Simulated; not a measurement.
# C2H7FSi2: a spread of methods and bases, part 2 of 2

Gaussian basis; the settings change from run to run. Earlier steps stand in the parts before.

## 6. wB97M-V/ANO-RCC-VTZP

Options: multiplicity 3, high accuracy.

The input, in.yaml:

```yaml
crystal:
  periodic: [false, false, false]
  atoms:
    - {symbol: F, position_ang: [-2.377653, 0.470400, 0.846328]}
    - {symbol: Si, position_ang: [-1.392280, 0.188122, -0.393673]}
    - {symbol: C, position_ang: [-0.157436, -1.185954, -0.001247]}
    - {symbol: C, position_ang: [0.972280, -0.322815, 0.629224]}
    - {symbol: Si, position_ang: [0.635909, 1.331500, -0.264856]}
    - {symbol: H, position_ang: [-2.269043, 0.025781, -1.584568]}
    - {symbol: H, position_ang: [-0.490336, -2.021111, 0.619801]}
    - {symbol: H, position_ang: [0.177721, -1.607020, -0.956800]}
    - {symbol: H, position_ang: [0.782691, -0.180857, 1.697459]}
    - {symbol: H, position_ang: [1.971388, -0.751549, 0.528145]}
    - {symbol: H, position_ang: [1.345667, 1.406469, -1.573396]}
    - {symbol: H, position_ang: [0.878090, 2.591934, 0.487585]}
basis:
  gaussian: {orbitals: ANO-RCC-VTZP}
magnetization: {spin_polarized: true, initial_magnetization: 2}
hamiltonian: {xc: {name: wB97M-V}}
accuracy: high
output: {forces: true}
```

On the command line:

```bash
$ dft run in.yaml --threads 4 --pin off --events-out ev --progress --plain --max-ram 10444MiB
```

Log:

```text
Functional definition: wB97M-V
  name "wB97M-V"
  cite "Mardirossian & Head-Gordon, J. Chem. Phys. 144, 214110 (2016) doi:10.1063/1.4952647"
  cite "Becke, J. Chem. Phys. 107, 8554 (1997) doi:10.1063/1.475007"
  cite "Vydrov & Van Voorhis, J. Chem. Phys. 133, 244103 (2010) doi:10.1063/1.3521275"
  # Of w^i u^j: cxij and so on, Table III.
  parameter omega = 0.3/bohr
  parameter cx = 0.15
  parameter cx01 = 1.007
  parameter cx10 = 0.259
  parameter css00 = 0.443
  parameter css04 = -1.437
  parameter css10 = -4.535
  parameter css20 = -3.390
  parameter css43 = 4.278
  parameter cos00 = 1.000
  parameter cos10 = 1.358
  parameter cos20 = 2.924
  parameter cos21 = -8.812
  parameter cos60 = -1.390
  parameter cos61 = 9.142
  parameter b = 6.0
  parameter c = 0.01
  gx(w, u) = 1 - cx + cx01*u + cx10*w
  gss(w, u) = css00 + css04*u^4 + css10*w + css20*w^2 + css43*w^4*u^3
  gos(w, u) = cos00 + cos10*w + (cos20 + cos21*u)*w^2 + (cos60 + cos61*u)*w^6
  exchange = spin_sum(e_x_unif_sr(omega)*gx(b97_w, b97_u_x)) + cx*exact_x_sr(omega) + exact_x_lr(omega)
  correlation = spin_sum(e_c_pw_mod_same_spin*gss(b97_w, b97_u_same))
      + integral(e_c_pw_mod_opposite_spin*gos(b97_w_opposite, b97_u_opposite)) + vv10(b, c)
4841 factors; integrals over basis functions are off by at most 3.4e-9 eV
769 factors; integrals over basis functions are off by at most 1.7e-9 eV
mean field evaluation 1: about -20685.3262 eV, gradient 3.8e1 eV
mean field evaluation 2: about -20685.3289 eV, gradient 4.0e1 eV
mean field evaluation 4: about -20691.7426 eV, gradient 2.5e0 eV
mean field evaluation 8: about -20691.9681 eV, gradient 4.3e-1 eV
mean field evaluation 16: about -20692.0226 eV, gradient 8.6e-2 eV
mean field evaluation 32: about -20692.0247 eV, gradient 1.7e-3 eV
mean field evaluation 64: about -20692.0247 eV, gradient 1.2e-7 eV
mean field -20692.02469873 eV, -760.4178821202 hartree, gradient 7.5e-8 eV, S^2 2.001787; 6 other end points of the search recorded, 0 dependent functions left out
the calculation of the forces begins
reference -20692.02470790 eV, -760.4178824574 hartree; 29, 27 occupied and 227, 229 virtual orbitals, 4841 factors
Total energy: -20692.02470790 eV, -760.4178824574 hartree
Relativity: scalar
Atom 0 at    -2.377653     0.470400     0.846328 Å, force    -0.595513     0.250868     0.259984 eV/Å
Atom 1 at    -1.392280     0.188122    -0.393673 Å, force    -0.570341    -1.652510    -0.723858 eV/Å
Atom 2 at    -0.157436    -1.185954    -0.001247 Å, force     0.300131     0.133054    -0.254456 eV/Å
Atom 3 at     0.972280    -0.322815     0.629224 Å, force    -0.179085     0.357802     0.241606 eV/Å
Atom 4 at     0.635909     1.331500    -0.264856 Å, force     1.323152    -0.478427     0.427428 eV/Å
Atom 5 at    -2.269043     0.025781    -1.584568 Å, force    -0.125237     0.473691     0.197932 eV/Å
Atom 6 at    -0.490336    -2.021111     0.619801 Å, force    -0.117530     0.195391     0.225506 eV/Å
Atom 7 at     0.177721    -1.607020    -0.956800 Å, force    -0.085417     0.070661     0.143822 eV/Å
Atom 8 at     0.782691    -0.180857     1.697459 Å, force     0.070857    -0.019835    -0.139537 eV/Å
Atom 9 at     1.971388    -0.751549     0.528145 Å, force     0.004000     0.087549    -0.206946 eV/Å
Atom 10 at     1.345667     1.406469    -1.573396 Å, force    -0.041930     0.385053    -0.157373 eV/Å
Atom 11 at     0.878090     2.591934     0.487585 Å, force     0.016914     0.196703    -0.014107 eV/Å
Dipole moment:     0.389279    -0.114485    -0.111826 e Å
```

Run time: 7.2 min. Hardware: 4 threads of AMD EPYC 7R13, shared host; peak memory 4.2 GiB.

Largest force 1.892 eV/Å, dipole 2.02 D, ⟨S²⟩ 2.002.

## 7. wB97X-V/def2-mTZVP

This run has charge +1, multiplicity 2, coordinates scaled by 0.96, a point charge of 0.50 e beside it.

The input, in.yaml:

```yaml
crystal:
  periodic: [false, false, false]
  atoms:
    - {symbol: F, position_ang: [-2.282547, 0.451584, 0.812475]}
    - {symbol: Si, position_ang: [-1.336588, 0.180598, -0.377926]}
    - {symbol: C, position_ang: [-0.151139, -1.138516, -0.001197]}
    - {symbol: C, position_ang: [0.933389, -0.309903, 0.604055]}
    - {symbol: Si, position_ang: [0.610472, 1.278240, -0.254262]}
    - {symbol: H, position_ang: [-2.178281, 0.024750, -1.521186]}
    - {symbol: H, position_ang: [-0.470722, -1.940266, 0.595009]}
    - {symbol: H, position_ang: [0.170612, -1.542739, -0.918528]}
    - {symbol: H, position_ang: [0.751383, -0.173622, 1.629561]}
    - {symbol: H, position_ang: [1.892532, -0.721487, 0.507019]}
    - {symbol: H, position_ang: [1.291840, 1.350210, -1.510460]}
    - {symbol: H, position_ang: [0.842967, 2.488256, 0.468081]}
basis:
  gaussian: {orbitals: def2-mTZVP, point_charges: [{charge: 0.50, position_ang: [6.580, 0.122, -0.191]}]}
total_charge: 1
magnetization: {spin_polarized: true, initial_magnetization: 1}
hamiltonian: {xc: {name: wB97X-V}}
output: {forces: true}
```

The command is unchanged.

Log (excerpt; [...] marks lines left out):

```text
Functional definition: wB97X-V
  name "wB97X-V"
  cite "Mardirossian & Head-Gordon, Phys. Chem. Chem. Phys. 16, 9904 (2014) doi:10.1039/C3CP54374A"
  cite "Becke, J. Chem. Phys. 107, 8554 (1997) doi:10.1063/1.475007"
  cite "Vydrov & Van Voorhis, J. Chem. Phys. 133, 244103 (2010) doi:10.1063/1.3521275"
[...]
      + integral(e_c_pw_opposite_spin*poly(b97_u_opposite, cos0, cos1)) + vv10(b, c)
1118 factors; integrals over basis functions are off by at most 1.0e-3 eV
367 factors; integrals over basis functions are off by at most 5.2e-6 eV
[...]
mean field -20647.77489490 eV, -758.7917318232 hartree, gradient 2.1e-5 eV, S^2 0.752525; 2 other end points of the search recorded, 0 dependent functions left out
[...]
reference -20647.77489279 eV, -758.7917317454 hartree; 28, 27 occupied and 94, 95 virtual orbitals, 1118 factors
Total energy: -20647.77489279 eV, -758.7917317454 hartree
[...]
Atom 2 at    -0.151139    -1.138516    -0.001197 Å, force     0.287377     0.231683    -0.301351 eV/Å
Atom 3 at     0.933389    -0.309903     0.604055 Å, force     0.354665     0.668749     0.226831 eV/Å
Atom 4 at     0.610472     1.278240    -0.254262 Å, force     3.985212     1.417076     0.590106 eV/Å
Atom 5 at    -2.178281     0.024750    -1.521186 Å, force    -0.345006     0.552434    -1.196564 eV/Å
Atom 6 at    -0.470722    -1.940266     0.595009 Å, force    -0.923101    -1.127481     1.038477 eV/Å
Atom 7 at     0.170612    -1.542739    -0.918528 Å, force     0.394871    -0.575886    -1.598704 eV/Å
Atom 8 at     0.751383    -0.173622     1.629561 Å, force    -0.241352     0.202505     1.698135 eV/Å
Atom 9 at     1.892532    -0.721487     0.507019 Å, force     1.595370    -0.554567    -0.196290 eV/Å
Atom 10 at     1.291840     1.350210    -1.510460 Å, force    -0.148572    -0.069992    -1.326844 eV/Å
Atom 11 at     0.842967     2.488256     0.468081 Å, force    -0.580502     1.066570     0.589518 eV/Å
Dipole moment:     0.306348     0.064858    -0.371616 e Å
```

Run time: 17 s. Hardware: 4 threads of AMD EPYC 7R13, shared host; peak memory 0.59 GiB.

Largest force 4.850 eV/Å, ⟨S²⟩ 0.753.

## 8. RPA/STO-3G

Options: density fitting with def2-universal-jkfit.

The input, in.yaml:

```yaml
crystal:
  periodic: [false, false, false]
  atoms:
    - {symbol: F, position_ang: [-2.377653, 0.470400, 0.846328]}
    - {symbol: Si, position_ang: [-1.392280, 0.188122, -0.393673]}
    - {symbol: C, position_ang: [-0.157436, -1.185954, -0.001247]}
    - {symbol: C, position_ang: [0.972280, -0.322815, 0.629224]}
    - {symbol: Si, position_ang: [0.635909, 1.331500, -0.264856]}
    - {symbol: H, position_ang: [-2.269043, 0.025781, -1.584568]}
    - {symbol: H, position_ang: [-0.490336, -2.021111, 0.619801]}
    - {symbol: H, position_ang: [0.177721, -1.607020, -0.956800]}
    - {symbol: H, position_ang: [0.782691, -0.180857, 1.697459]}
    - {symbol: H, position_ang: [1.971388, -0.751549, 0.528145]}
    - {symbol: H, position_ang: [1.345667, 1.406469, -1.573396]}
    - {symbol: H, position_ang: [0.878090, 2.591934, 0.487585]}
basis:
  gaussian: {orbitals: STO-3G, fitting: {mean_field: def2-universal-jkfit}}
hamiltonian: {xc: {name: HF}}
correlation: {method: rpa}
```

Same command.

Log:

```text
Functional definition: HF
  name "HF"
  cite "Fock, Z. Phys. 61, 126 (1930) doi:10.1007/BF01340294"
  parent pbe
  exchange = exact_x
  correlation = 0
609 factors; integrals over basis functions are off by at most 7.5e-3 eV
mean field evaluation 1: about -20356.4158 eV, gradient 2.0e1 eV
mean field evaluation 2: about -20358.2023 eV, gradient 4.6e0 eV
mean field evaluation 4: about -20358.3089 eV, gradient 2.3e-1 eV
mean field -20358.30933340 eV, -748.1540686448 hartree, gradient 1.0e-6 eV, S^2 0.000000; 0 other end points of the search recorded, 0 dependent functions left out
13 core orbitals not correlated: weight in the atoms' cores, before any rotation towards them, 1.000 or more for the frozen orbitals, at most 0.000 for the correlated occupied ones
reference -20358.30933340 eV, -748.1540686448 hartree; 15, 15 occupied and 12, 12 virtual orbitals, 609 factors
Total energy: -20365.46153757 eV, -748.4169073001 hartree
```

Wall time 0.2 s (4 threads of AMD EPYC 7R13, shared host).

## 9. wB97/def2-TZVP

in.yaml: that of step 8 with these lines changed.

```diff
@@ -16,4 +16,3 @@
 basis:
-  gaussian: {orbitals: STO-3G, fitting: {mean_field: def2-universal-jkfit}}
-hamiltonian: {xc: {name: HF}}
-correlation: {method: rpa}
+  gaussian: {orbitals: def2-TZVP}
+hamiltonian: {xc: {name: wB97}}
```

Same command.

Log (excerpt; [...] marks lines left out):

```text
Functional definition: wB97
  name "wB97"
  cite "Chai & Head-Gordon, J. Chem. Phys. 128, 084106 (2008) doi:10.1063/1.2834918"
  cite "Becke, J. Chem. Phys. 107, 8554 (1997) doi:10.1063/1.475007"
[...]
  # The coefficients of nought are those of the uniform gas.
[...]
      + integral(e_c_pw_opposite_spin*poly(b97_u_opposite, 1, cos1, cos2, cos3, cos4))
1328 factors; their error is unknown
483 factors; integrals over basis functions are off by at most 1.8e-5 eV
[...]
mean field -20662.82963002 eV, -759.3449831343 hartree, gradient 3.6e-5 eV, S^2 0.000000; 0 other end points of the search recorded, 0 dependent functions left out
reference -20662.82961785 eV, -759.3449826871 hartree; 28, 28 occupied and 181, 181 virtual orbitals, 1328 factors
Total energy: -20662.82961785 eV, -759.3449826871 hartree
```

Run time: 6 s. Hardware: 4 threads of AMD EPYC 7R13, shared host.

## 10. HSE06/ANO-RCC-VTZP

This run has charge +1, multiplicity 2, D3(BJ) dispersion.

in.yaml: that of step 9 with these lines changed.

```diff
@@ -16,3 +16,5 @@
 basis:
-  gaussian: {orbitals: def2-TZVP}
-hamiltonian: {xc: {name: wB97}}
+  gaussian: {orbitals: ANO-RCC-VTZP}
+total_charge: 1
+magnetization: {spin_polarized: true, initial_magnetization: 1}
+hamiltonian: {xc: {name: HSE06}, dispersion: d3bj}
```

Same command.

Log (excerpt; [...] marks lines left out):

```text
Functional definition: HSE06
  name "HSE06"
  cite "Heyd, Scuseria & Ernzerhof, J. Chem. Phys. 118, 8207 (2003) doi:10.1063/1.1564060"
  cite "Krukau, Vydrov, Izmaylov & Scuseria, J. Chem. Phys. 125, 224106 (2006) doi:10.1063/1.2404663"
  cite "Heyd & Scuseria, J. Chem. Phys. 120, 7274 (2004) doi:10.1063/1.1668634"
  cite "Ernzerhof & Perdew, J. Chem. Phys. 109, 3313 (1998) doi:10.1063/1.476928"
  cite "Perdew, Burke & Ernzerhof, Phys. Rev. Lett. 77, 3865 (1996) doi:10.1103/PhysRevLett.77.3865"
  parent pbe
[...]
  # The whole range is PBE's own exchange, as in plane waves. The composition of these papers is wPBEh.
[...]
1790 factors; their error is unknown
152 factors; integrals over basis functions are off by at most 1.0e-6 eV
[...]
mean field -20678.75367136 eV, -759.9301808599 hartree, gradient 1.8e-5 eV, S^2 0.753073; 3 other end points of the search recorded, 0 dependent functions left out
reference -20678.75372470 eV, -759.9301828201 hartree; 28, 27 occupied and 228, 229 virtual orbitals, 1790 factors
Total energy: -20678.96239675 eV, -759.9378513766 hartree
Relativity: scalar
```

Run time: 21 s. Hardware: 4 threads of AMD EPYC 7R13, shared host; peak memory 1.3 GiB.

⟨S²⟩ 0.753.

## 11. The runs in one table

| level | charge | multiplicity | geometry | functions | energy (eV) | time |
| --- | --- | --- | --- | --- | --- | --- |
| B3LYP5/def2-TZVPD | 0 | 1 | relaxed | 263 | -20659.559 | 15 s |
| LC-wPBE/6-31G* | -1 | 2 | relaxed | 97 | -20650.613 | 7 s |
| SVWN5/6-31G* | 0 | 1 | shaken, point charge | 97 | -20559.107 | 0.9 s |
| B2PLYP/6-31++G** | 1 | 2 | relaxed | 145 | -20639.644 | 8.5 s |
| wB97M-V/ANO-RCC-VTZP | 0 | 3 | relaxed | 256 | -20692.025 | 7.2 min |
| wB97X-V/def2-mTZVP | 1 | 2 | scaled, point charge | 122 | -20647.775 | 17 s |
| RPA/STO-3G | 0 | 1 | relaxed | 40 | -20365.462 | 0.2 s |
| wB97/def2-TZVP | 0 | 1 | relaxed | 209 | -20662.830 | 6 s |
| HSE06/ANO-RCC-VTZP | 1 | 2 | relaxed | 256 | -20678.962 | 21 s |

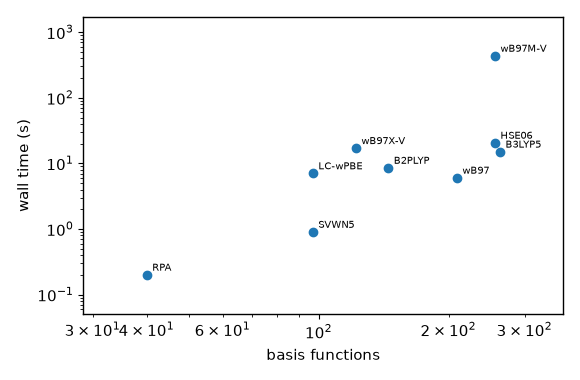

Wall time against the number of basis functions (shared host).

## 12. What came out

What follows sums up all 2 parts.

| quantity | value |
| --- | --- |
| runs | 9 |
| quickest | RPA/STO-3G, 0.2 s |
| slowest | wB97M-V/ANO-RCC-VTZP, 7.2 min |
| spread of total energies, same state and geometry | 297.4 eV |

In words: wB97M-V/ANO-RCC-VTZP took 2173 times as long as RPA/STO-3G. The jobs differ in tasks and options as well as level. Total energies at one charge and spin differ by 297 eV between levels, so only differences within one level mean anything.
